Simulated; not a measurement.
# MoPd: a trial structure relaxed

The task: take a trial cell of MoPd to zero force and stress.

Program: an electronic-structure code. Level of theory: DFT PBE, scalar-relativistic, plane waves, PAW. These are calculated values, not measurements.

1 further run of the same task is left out (it didn't finish).

## 1. The starting structure

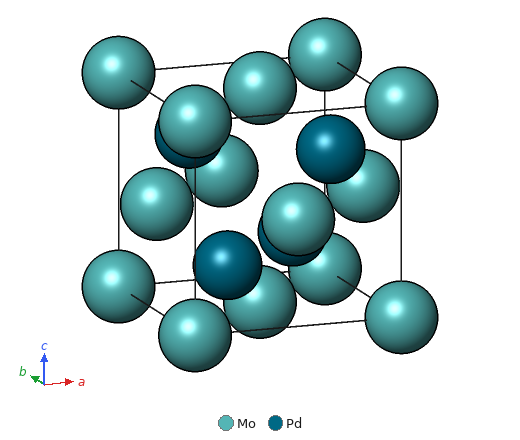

Start, viewed slightly off an axis; molybdenum teal, palladium blue. Atoms on the faces are drawn again on the opposite ones. The cell drawn here is the conventional one.

As a file:

```cif
data_structure
_symmetry_space_group_name_H-M 'F-43m'
_symmetry_Int_Tables_number 216
_cell_length_a 4.8262
_cell_length_b 4.8262
_cell_length_c 4.8262
_cell_angle_alpha 90.000
_cell_angle_beta 90.000
_cell_angle_gamma 90.000
_cell_volume 112.42
loop_
_atom_site_label
_atom_site_type_symbol
_atom_site_symmetry_multiplicity
_atom_site_Wyckoff_symbol
_atom_site_fract_x
_atom_site_fract_y
_atom_site_fract_z
_atom_site_occupancy
Mo1 Mo 4 a 0.00000 0.00000 0.00000 1
Pd1 Pd 4 c 0.25000 0.25000 0.25000 1
```

A structure generator made this guess: species swapped into a database cell of FeN (F-43m, No. 216), with Mo on the Fe sites and Pd on the N sites. Its size is a rough estimate.

## 2. Probe: one point on a coarse mesh

Input file input.yaml:

```yaml
crystal:
  lattice:
    - [0.0, 2.41311816, 2.41311816]
    - [2.41311816, 0.0, 2.41311816]
    - [2.41311816, 2.41311816, 0.0]
  atoms:
    - { symbol: Mo, position: [0.0, 0.0, 0.0] }
    - { symbol: Pd, position: [0.75, 0.75, 0.75] }
basis:
  ecutwfc: 420
kpoints:
  mp_grid: { grid: [6, 6, 6] }
hamiltonian:
  xc: pbe
scf:
  occupations: { method: gaussian, width: 0.1 }
  lower_state_search: "off"
output:
  forces: true
  stress: true
  eigenvalues: true
```

Started as:

```sh
dft run input.yaml --threads 1 --pin off --max-ram 2560MiB --backend cpu --events-out ev --progress --plain --runs-dir out
```

Output, cut to the lines that bear on the results:

```text
[...]
SCF converged after 7 iterations
Free energy (F): -11919.805996 eV
[...]
E sigma→0 (E₀):  -11919.796840 eV
Entropy (-TS):   -0.018311 eV (-9.155 meV/atom)
Fermi energy:    23.262492 eV
[...]
--- Forces (eV/Å), atoms counted from 1 ---
  atom   1  Mo     0.00000000    -0.00000000    -0.00000000
  atom   2  Pd    -0.00000000     0.00000000     0.00000000
[...]
--- Stress (GPa, compression-positive) ---
      169.593988       0.000000       0.000000
        0.000000     169.593988      -0.000000
        0.000000      -0.000000     169.593988
  P = ⅓ Tr σ = 169.5940 GPa (1695.940 kbar)
--- Band table (eV; the first three rows and the last of 16) ---
  k-point 0: bands = ["-64.2627", "-37.4710", "-30.1673", "-30.1673", "-30.1673", "-11.8754", "-11.8754", "-11.8754", "15.6063", "15.6673", "15.6673", "17.2113", "17.2113", "17.2113", "22.6817", "22.6817", "22.6817", "26.5959", "26.5959", "35.8051"]
[...]
```

Run time: 0.63 s. Hardware: 1 thread of Intel Xeon 6975P-C (Granite Rapids), shared host; peak memory 0.34 GiB.

Read-out: pressure 169.6 GPa, largest force 0.00 eV/Å, gap on this mesh none (metal). A cheap, loose relaxation comes first.

## 3. Rough relaxation on the coarse mesh

input.yaml, as its differences from that of step 2:

```diff
@@ -21 +21,6 @@
   eigenvalues: true
+relax:
+  adjacent_minimum: "off"
+  f_tol: 0.04
+  max_steps: 70
+  cell: { stress_tol: 0.4 }
```

Started as:

```sh
dft run input.yaml --threads 1 --pin off --max-ram 2560MiB --backend cpu --events-out ev --progress --plain --runs-dir out
```

Output:

```text
Warning: RAYON_NUM_THREADS=1 ignored (pool sized by the plan → 1); use --threads N
Engine: dft, x86_64-unknown-linux-gnu
Pseudopotentials: kind: paw
Pseudopotential: Mo, paw, valence charge 14, recommended cutoff 420 eV (normal), Mo.paw
Pseudopotential: Pd, paw, valence charge 18, recommended cutoff 420 eV (normal), Pd.paw
Functional definition: PBE
  parameter kappa = 0.804
  parameter beta = 0.06672455060314922
  exchange = pbe_x(kappa = kappa, mu = beta*pi^2/3)
  correlation = pbe_c(beta = beta)
Crystal: 2 atoms, lattice volume = 28.104 Å³
Basis set: ecut = 420 eV, 537 PW (Γ), exchange–correlation on 48×48×48 points (8 copies of the dense FFT grid, shifted against one another)
Bands: 20, of which v1, the nominal top of the filled ones, is band 16 counted from 1 (15 counted from 0)
Symmetry: 24 space group operations
Space group: F-43m (ITA 216), of the structure as read, at distance tolerance 3.0e-5 Å
k-points: 16 of 216 (time reversal used)
Non-local potential: Mo, projectors of the file, l = 0: 3, l = 1: 2, l = 2: 2, l = 3: 1
Non-local potential: Pd, projectors of the file, l = 0: 2, l = 1: 2, l = 2: 2, l = 3: 1
PAW form: soft (Blöchl's): semilocal exchange-correlation on the pseudo side does not see the compensation charge
PAW one-centre angular grid: Mo, 590 points (default); XC on 64 Gauss nodes
PAW one-centre angular grid: Pd, 590 points (default); XC on 64 Gauss nodes
Initial density: superposition of atomic densities (neutral atoms: chi_scale 0, normalization atom), corrected by the library's trained network
Initial wavefunctions: pseudopotential atomic-orbital guess
Functional: x = pbe(κ = 0.804, μ = 0.2195149727645171), c = pbe(β = 0.06672455060314922)
SCF iter   1: F=—  HF=-11919.836984 eV  |F-HF|=—  |Δ(HF+E_count)|=         —  Δρ=2.42e-2  dr2=1.82e-1  ethr=1.77e-3  ⟨swp⟩=5.1  Hψ=1552  notcnv=0
preconditioner: auto → Kerker (q_TF=auto, 2.788 Å⁻¹)  [metal: Δε(μ)=0.092 eV  Ē_g=8.432 eV  σ=0.100 eV  W_gap=0.49  n_scr=14 (ndim 8)  ℏωp=28.0 eV  f_vac=0.000  D(μ)=2.97/eV (n_scr^D=50)]
SCF iter   2: F=—  HF=-11919.816956 eV  |F-HF|=—  |Δ(HF+E_count)|=   2.00e-2  Δρ=1.28e-2  dr2=5.43e-2  ethr=5.69e-4  ⟨swp⟩=1.3  Hψ=458  notcnv=0
SCF iter   3: F=—  HF=-11919.806283 eV  |F-HF|=—  |Δ(HF+E_count)|=   1.07e-2  Δρ=1.93e-3  dr2=1.24e-3  ethr=1.70e-4  ⟨swp⟩=2.1  Hψ=412  notcnv=0
SCF iter   4: F=—  HF=-11919.806014 eV  |F-HF|=—  |Δ(HF+E_count)|=   2.69e-4  Δρ=5.98e-4  dr2=1.24e-4  ethr=3.87e-6  ⟨swp⟩=2.4  Hψ=425  notcnv=0
SCF iter   5: F=—  HF=-11919.806005 eV  |F-HF|=—  |Δ(HF+E_count)|=   9.24e-6  Δρ=1.62e-4  dr2=5.30e-6  ethr=3.88e-7  ⟨swp⟩=2.0  Hψ=445  notcnv=0
SCF iter   6: F=—  HF=-11919.805996 eV  |F-HF|=—  |Δ(HF+E_count)|=   9.38e-6  Δρ=3.08e-5  dr2=1.86e-7  ethr=1.66e-8  ⟨swp⟩=2.8  Hψ=566  notcnv=0
SCF iter   7: F=-11919.805996 eV  HF=-11919.805996 eV  |F-HF|=2.62e-9  |Δ(HF+E_count)|=   1.10e-7  Δρ=5.75e-6  dr2=7.31e-9  ethr=3.13e-10  ⟨swp⟩=4.9  Hψ=1197  notcnv=0
SCF 1 converged in 7 iterations: F = -11919.805996 eV  dr2 = 7.31e-9
relax step   1: F+E_penalty+E_count = -11919.80599575 eV  Δ(F+E_penalty+E_count) = +0.000e0 eV  max|allowed force component| = 3.238e-16 eV/Å  Δτ_max = 0.0000 Å  P = +169.594 GPa  Ω = 28.104 Å³  (7 SCF iters, dr2 threshold 1.00e-7 eV, accepted)
Crystal: 2 atoms, lattice volume = 32.418 Å³
Basis set: ecut = 420 eV, 609 PW (Γ), exchange–correlation on 48×48×48 points (8 copies of the dense FFT grid, shifted against one another)
Initial density: handed on by an earlier stage of this run
Initial wavefunctions: those handed on with the density
iter 1 solved again at ethr=1.54e-3 eV; its pass at ethr=3.10e-3 eV (dr2=4.92e-1 eV) is discarded
SCF iter   1: F=—  HF=-11923.250988 eV  |F-HF|=—  |Δ(HF+E_count)|=         —  Δρ=3.12e-2  dr2=4.93e-1  ethr=1.54e-3  ⟨swp⟩=1.0  Hψ=1766  notcnv=0
preconditioner: auto → none  [insulator: Δε(μ)=0.205 eV  Ē_g=7.596 eV  σ=0.100 eV  W_gap=0.85  n_scr=14 (ndim 8)  ℏωp=26.1 eV  f_vac=0.000  D(μ)=1.88/eV (n_scr^D=14)  ε∞_Penn≈12.8]
SCF iter   2: F=—  HF=-11923.161922 eV  |F-HF|=—  |Δ(HF+E_count)|=   8.91e-2  Δρ=1.13e-2  dr2=5.70e-2  ethr=1.54e-3  ⟨swp⟩=2.0  Hψ=390  notcnv=0
SCF iter   3: F=—  HF=-11923.151624 eV  |F-HF|=—  |Δ(HF+E_count)|=   1.03e-2  Δρ=1.33e-3  dr2=2.11e-4  ethr=1.78e-4  ⟨swp⟩=1.2  Hψ=456  notcnv=0
SCF iter   4: F=—  HF=-11923.151771 eV  |F-HF|=—  |Δ(HF+E_count)|=   1.46e-4  Δρ=1.99e-4  dr2=1.07e-5  ethr=6.59e-7  ⟨swp⟩=2.0  Hψ=579  notcnv=0
SCF iter   5: F=—  HF=-11923.151771 eV  |F-HF|=—  |Δ(HF+E_count)|=   1.81e-7  Δρ=1.26e-4  dr2=4.66e-6  ethr=3.35e-8  ⟨swp⟩=2.1  Hψ=542  notcnv=0
SCF iter   6: F=—  HF=-11923.151770 eV  |F-HF|=—  |Δ(HF+E_count)|=   1.04e-6  Δρ=2.48e-5  dr2=2.04e-7  ethr=1.46e-8  ⟨swp⟩=2.1  Hψ=442  notcnv=0
SCF iter   7: F=-11923.151770 eV  HF=-11923.151770 eV  |F-HF|=1.86e-10  |Δ(HF+E_count)|=   3.09e-8  Δρ=2.81e-6  dr2=8.69e-10  ethr=6.25e-10  ⟨swp⟩=4.2  Hψ=1034  notcnv=0
SCF 2 converged in 7 iterations: F = -11923.151770 eV  dr2 = 8.69e-10
relax step   2: F+E_penalty+E_count = -11923.15176994 eV  Δ(F+E_penalty+E_count) = -3.346e0 eV  max|allowed force component| = 2.220e-16 eV/Å  Δτ_max = 0.0000 Å  P = +87.355 GPa  Ω = 32.418 Å³  energy of the carried Pulay correction = -3.744e-3 eV  (7 SCF iters, dr2 threshold 2.00e-7 eV, accepted)
Crystal: 2 atoms, lattice volume = 37.152 Å³
Basis set: ecut = 420 eV, 725 PW (Γ), exchange–correlation on 48×48×48 points (8 copies of the dense FFT grid, shifted against one another)
iter 1 solved again at ethr=1.30e-3 eV; its pass at ethr=3.10e-3 eV (dr2=4.17e-1 eV) is discarded
SCF iter   1: F=—  HF=-11924.996296 eV  |F-HF|=—  |Δ(HF+E_count)|=         —  Δρ=2.59e-2  dr2=4.19e-1  ethr=1.30e-3  ⟨swp⟩=1.0  Hψ=1722  notcnv=0
preconditioner: auto → none  [insulator: Δε(μ)=0.157 eV  Ē_g=6.615 eV  σ=0.100 eV  W_gap=0.72  n_scr=14 (ndim 8)  ℏωp=24.4 eV  f_vac=0.000  D(μ)=3.06/eV (n_scr^D=26)  ε∞_Penn≈14.6]
SCF iter   2: F=—  HF=-11924.929717 eV  |F-HF|=—  |Δ(HF+E_count)|=   6.66e-2  Δρ=9.49e-3  dr2=4.90e-2  ethr=1.30e-3  ⟨swp⟩=2.0  Hψ=378  notcnv=0
SCF iter   3: F=—  HF=-11924.921536 eV  |F-HF|=—  |Δ(HF+E_count)|=   8.18e-3  Δρ=1.03e-3  dr2=2.27e-4  ethr=1.53e-4  ⟨swp⟩=1.2  Hψ=447  notcnv=0
SCF iter   4: F=—  HF=-11924.921642 eV  |F-HF|=—  |Δ(HF+E_count)|=   1.06e-4  Δρ=3.04e-4  dr2=2.68e-5  ethr=7.11e-7  ⟨swp⟩=2.0  Hψ=571  notcnv=0
SCF iter   5: F=—  HF=-11924.921635 eV  |F-HF|=—  |Δ(HF+E_count)|=   6.80e-6  Δρ=7.74e-5  dr2=1.23e-6  ethr=8.37e-8  ⟨swp⟩=2.2  Hψ=506  notcnv=0
SCF iter   6: F=-11924.921636 eV  HF=-11924.921636 eV  |F-HF|=2.85e-8  |Δ(HF+E_count)|=   6.14e-7  Δρ=1.53e-5  dr2=6.67e-8  ethr=6.25e-10  ⟨swp⟩=5.4  Hψ=1350  notcnv=0
SCF 3 converged in 6 iterations: F = -11924.921636 eV  dr2 = 6.67e-8
relax step   3: F+E_penalty+E_count = -11924.92163585 eV  Δ(F+E_penalty+E_count) = -1.770e0 eV  max|allowed force component| = 1.376e-16 eV/Å  Δτ_max = 0.0000 Å  P = +37.527 GPa  Ω = 37.152 Å³  energy of the carried Pulay correction = -7.288e-3 eV  (6 SCF iters, dr2 threshold 2.00e-7 eV, accepted)
[... 12 lines left out ...]
relax step   4: F+E_penalty+E_count = -11925.55448444 eV  Δ(F+E_penalty+E_count) = -6.328e-1 eV  max|allowed force component| = 1.532e-16 eV/Å  Δτ_max = 0.0000 Å  P = +9.178 GPa  Ω = 41.726 Å³  energy of the carried Pulay correction = -1.027e-2 eV  (7 SCF iters, dr2 threshold 2.00e-7 eV, accepted)
[... 10 lines left out ...]
relax step   5: F+E_penalty+E_count = -11925.60850701 eV  Δ(F+E_penalty+E_count) = -5.402e-2 eV  max|allowed force component| = 1.133e-16 eV/Å  Δτ_max = 0.0000 Å  P = +1.198 GPa  Ω = 43.456 Å³  energy of the carried Pulay correction = -1.130e-2 eV  (6 SCF iters, dr2 threshold 2.00e-7 eV, accepted)
[... 11 lines left out ...]
relax step   6: F+E_penalty+E_count = -11925.60938767 eV  Δ(F+E_penalty+E_count) = -8.807e-4 eV  max|allowed force component| = 8.384e-17 eV/Å  Δτ_max = 0.0000 Å  P = -0.015 GPa  Ω = 43.740 Å³  energy of the carried Pulay correction = -1.146e-2 eV  (6 SCF iters, dr2 threshold 2.00e-7 eV, accepted)
[... 12 lines left out ...]
relax step   7: F+E_penalty+E_count = -11925.74563559 eV  Δ(F+E_penalty+E_count) = -1.362e-1 eV  max|allowed force component| = 9.021e-17 eV/Å  Δτ_max = 0.0000 Å  P = +5.272 GPa  Ω = 43.740 Å³  stress off target by 5.27e0 GPa  SCF on the basis re-selected at this cell (its energy is not comparable with the rows above)  (7 SCF iters)
[... 12 lines left out ...]
relax step   8: F+E_penalty+E_count = -11925.77166048 eV  Δ(F+E_penalty+E_count) = -2.602e-2 eV  max|allowed force component| = 8.847e-17 eV/Å  Δτ_max = 0.0000 Å  P = +1.493 GPa  Ω = 45.013 Å³  energy of the carried Pulay correction = -4.496e-4 eV  (6 SCF iters, dr2 threshold 2.00e-7 eV, accepted)
[... 10 lines left out ...]
relax step   9: F+E_penalty+E_count = -11925.77403023 eV  Δ(F+E_penalty+E_count) = -2.370e-3 eV  max|allowed force component| = 1.107e-16 eV/Å  Δτ_max = 0.0000 Å  P = +0.011 GPa  Ω = 45.575 Å³  energy of the carried Pulay correction = -6.857e-4 eV  (6 SCF iters, dr2 threshold 2.00e-7 eV, accepted)
iter 1 solved again at ethr=1.17e-7 eV; its pass at ethr=3.10e-3 eV (dr2=3.73e-5 eV) is discarded
SCF iter   1: F=—  HF=-11925.774266 eV  |F-HF|=—  |Δ(HF+E_count)|=         —  Δρ=2.53e-4  dr2=9.67e-7  ethr=1.17e-7  ⟨swp⟩=2.9  Hψ=2202  notcnv=0
preconditioner: auto → Kerker (q_TF=auto, 2.572 Å⁻¹)  [metal: Δε(μ)=0.064 eV  Ē_g=5.155 eV  σ=0.100 eV  W_gap=0.33  n_scr=14 (ndim 8)  ℏωp=22.0 eV  f_vac=0.000  D(μ)=5.39/eV (n_scr^D=64)]
SCF iter   2: F=—  HF=-11925.774454 eV  |F-HF|=—  |Δ(HF+E_count)|=   1.88e-4  Δρ=1.29e-4  dr2=2.48e-7  ethr=3.02e-9  ⟨swp⟩=2.3  Hψ=485  notcnv=0
iter 3 did not close the SCF: its close was put off for the readings that it lacked (scf_convergence_deferred on its scf_iter line)
SCF iter   3: F=-11925.774519 eV  HF=-11925.774518 eV  |F-HF|=1.02e-7  |Δ(HF+E_count)|=   6.44e-5  Δρ=5.75e-6  dr2=1.22e-9  ethr=7.76e-10  ⟨swp⟩=2.0  Hψ=564  notcnv=0
iter 4 did not close the SCF: its close was put off for the readings that it lacked (scf_convergence_deferred on its scf_iter line)
SCF iter   4: F=-11925.774519 eV  HF=-11925.774519 eV  |F-HF|=4.15e-10  |Δ(HF+E_count)|=   1.02e-7  Δρ=7.65e-7  dr2=1.76e-10  ethr=3.80e-12  ⟨swp⟩=2.5  Hψ=566  notcnv=0
iter 5 did not close the SCF: its close was put off for the readings that it lacked (scf_convergence_deferred on its scf_iter line)
SCF iter   5: F=-11925.774519 eV  HF=-11925.774519 eV  |F-HF|=1.82e-11  |Δ(HF+E_count)|=  4.35e-10  Δρ=1.76e-7  dr2=1.94e-11  ethr=1.00e-12  ⟨swp⟩=2.0  Hψ=389  notcnv=0
SCF iter   6: F=-11925.774519 eV  HF=-11925.774519 eV  |F-HF|=1.82e-12  |Δ(HF+E_count)|=  1.82e-11  Δρ=4.56e-8  dr2=1.64e-12  ethr=1.00e-12  ⟨swp⟩=2.0  Hψ=809  notcnv=0
SCF 10 converged in 6 iterations: F = -11925.774519 eV  dr2 = 1.64e-12
relax step  10: F+E_penalty+E_count = -11925.77451853 eV  Δ(F+E_penalty+E_count) = -4.883e-4 eV  max|allowed force component| = 1.073e-16 eV/Å  Δτ_max = 0.0000 Å  P = -0.021 GPa  Ω = 45.575 Å³  stress off target by 2.15e-2 GPa  SCF on the basis re-selected at this cell (its energy is not comparable with the rows above)  (6 SCF iters)
basis re-selected at this cell: Δ(F+E_penalty+E_count) = -4.883e-4 eV, ΔP = -0.032 GPa vs the last step (what re-selecting the basis moved, of the pressure what is left beyond the Pulay correction that the steps carried, after the strain that the cell walked since its last selection, with what the two solves' SCF thresholds leave and, on support functions, any second-order correction that the steps lacked; it is no measure of the basis error at this ecutwfc). This SCF's stress stands 2.15e-2 GPa from its target on what of the cell is left free (relax.cell.stress_tol is 4.00e-1 GPa) and its largest allowed force component is 1.07e-16 eV/Å (relax.f_tol is 4.00e-2 eV/Å): within both
SCF converged after 6 iterations
Free energy (F): -11925.774519 eV
Harris-Foulkes:  -11925.774519 eV  (|F-HF|=1.82e-12)
Internal energy: -11925.747582 eV  (E = F + TS)
E sigma→0 (E₀):  -11925.761050 eV
Entropy (-TS):   -0.026937 eV (-13.468 meV/atom)
Fermi energy:    12.512791 eV
--- Per-component energies (eV) ---
  E_band       = -461.982949
  E_kinetic    = 952.679397
  E_local      = -3929.806158  (includes V_loc(G=0)·N_el)
  E_nonlocal   = 359.489930
  E_hartree    = 1533.259694
  E_xc         = -349.568695
  E_vxc        = -437.019530  (∫ρ·V_xc dr)
  E_paw        = -6951.292118  (= ΣΔE_a)
  E_vpaw       = -473.846124  (= ΣTr[D̂ρ^β])
  E_aug_tail   = 0.000228  (compensation charges beyond the density's cutoff)
  E_ewald      = -3540.509860
  E_smearing   = -0.026937  (= −TS)
  E_closure    = -0.000000  (closes the sum)
  Σ components = -11925.774519   (vs F -11925.774519, Δ=0.00e0)
--- Forces (eV/Å), atoms counted from 1 ---
  atom   1  Mo    -0.00000000    -0.00000000    -0.00000000
  atom   2  Pd     0.00000000     0.00000000     0.00000000
  max |Σ_I F_I| component: 1.37e-16 eV/Å
--- Stress (GPa, compression-positive) ---
       -0.021469      -0.000000      -0.000000
       -0.000000      -0.021469      -0.000000
       -0.000000      -0.000000      -0.021469
  P = ⅓ Tr σ = -0.0215 GPa (-0.215 kbar)
--- Band table (eV; the first three rows and the last of 16) ---
  k-point 0: bands = ["-73.0837", "-48.4944", "-38.7996", "-38.7996", "-38.7996", "-22.5856", "-22.5856", "-22.5856", "7.0724", "8.1494", "8.1494", "8.4374", "8.4374", "8.4374", "12.0600", "12.0600", "12.0600", "14.0215", "14.0215", "23.1770"]
  k-point 1: bands = ["-73.0836", "-48.4955", "-38.8001", "-38.8001", "-38.7979", "-22.5906", "-22.5848", "-22.5848", "7.5033", "8.0346", "8.0346", "8.4297", "8.6038", "8.6038", "11.7588", "12.1306", "12.1306", "13.9710", "13.9710", "21.0162"]
  k-point 2: bands = ["-73.0835", "-48.4976", "-38.8009", "-38.8009", "-38.7945", "-22.6006", "-22.5832", "-22.5832", "8.0661", "8.0733", "8.0733", "8.6076", "8.6076", "8.9122", "11.4107", "12.3596", "12.3596", "13.8920", "13.8920", "17.2799"]
  k-point 15: bands = ["-73.0833", "-48.5001", "-38.8043", "-38.8035", "-38.7866", "-22.6089", "-22.5859", "-22.5799", "7.6813", "7.7015", "8.4407", "8.6350", "8.9854", "10.6207", "11.1609", "12.3263", "13.7591", "14.2876", "15.1300", "15.4976"]
--- Relaxed structure (8 steps of the walk, 8 accepted, 2 SCFs on fresh bases) ---
  F+E_penalty+E_count = -11925.77451853 eV   max|allowed force component| = 1.073e-16 eV/Å   (the final SCF, on the basis selected at the relaxed cell)
  cell:  # Å, volume = 45.5752 Å³
    - [1.4900240855019523e-33, 2.83508525467218, 2.83508525467218]
    - [2.83508525467218, 7.142092424500018e-33, 2.83508525467218]
    - [2.83508525467218, 2.83508525467218, 2.9654796456176204e-33]
  atoms:
    - { symbol: Mo, position: [6.22586927073206e-34, -6.163517049693181e-34, -5.342546139347941e-34] }
    - { symbol: Pd, position: [0.75, 0.75, 0.75] }
```

It took 10 s on 1 thread of Intel Xeon 6975P-C (Granite Rapids), shared host; peak memory 0.38 GiB.

Step by step:

| step | E - E(step 1) (eV/cell) | largest force component (eV/Å) | pressure (GPa) | volume (Å³) |
| --- | --- | --- | --- | --- |
| 1 | 0.0000 | 0.0000 | 169.59 | 28.10 |
| 2 | -3.3458 | 0.0000 | 87.35 | 32.42 |
| 3 | -5.1156 | 0.0000 | 37.53 | 37.15 |
| 4 | -5.7485 | 0.0000 | 9.18 | 41.73 |
| 5 | -5.8025 | 0.0000 | 1.20 | 43.46 |
| 6 | -5.8034 | 0.0000 | -0.01 | 43.74 |
| 7 | -5.9396 | 0.0000 | 5.27 | 43.74 |
| 8 | -5.9657 | 0.0000 | 1.49 | 45.01 |
| 9 | -5.9680 | 0.0000 | 0.01 | 45.58 |
| 10 | -5.9685 | 0.0000 | -0.02 | 45.58 |

Step 1 is the start. Steps 7, 10 each repeat the geometry before them on a plane-wave basis chosen anew, so the energy can jump there without any move.

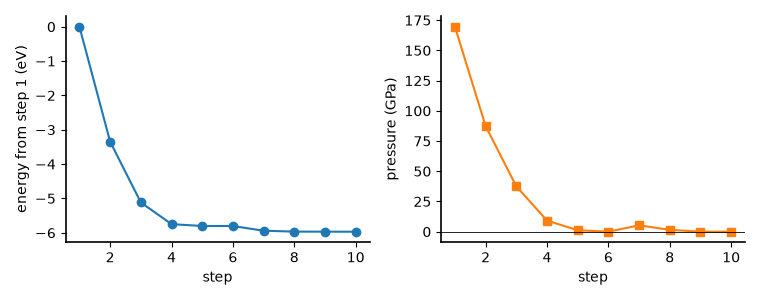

Energy and pressure along the relaxation.

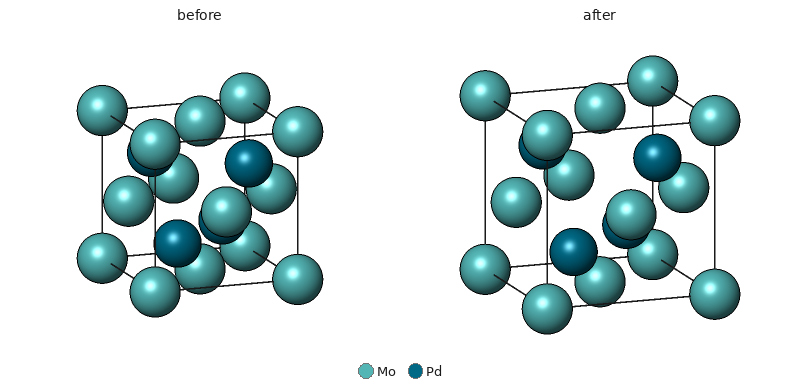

The structure before (left) and after (right) the relaxation, drawn at the same scale.

Lengths and angles in the start's conventional setting:

|  | before | after | change |
| --- | --- | --- | --- |
| a (Å) | 4.826 | 5.670 | +17.5 % |
| b (Å) | 4.826 | 5.670 | +17.5 % |
| c (Å) | 4.826 | 5.670 | +17.5 % |
| volume (Å³/atom) | 14.05 | 22.79 | +62.2 % |
| shortest distance (Å) | 2.090 | 2.455 | +17.5 % |
| space group (0.01 Å) | F-43m | F-43m | same |

The run keeps the 24 symmetry operations of the start, so it could not have lowered the symmetry.

(Continued in part 2 of 2.)
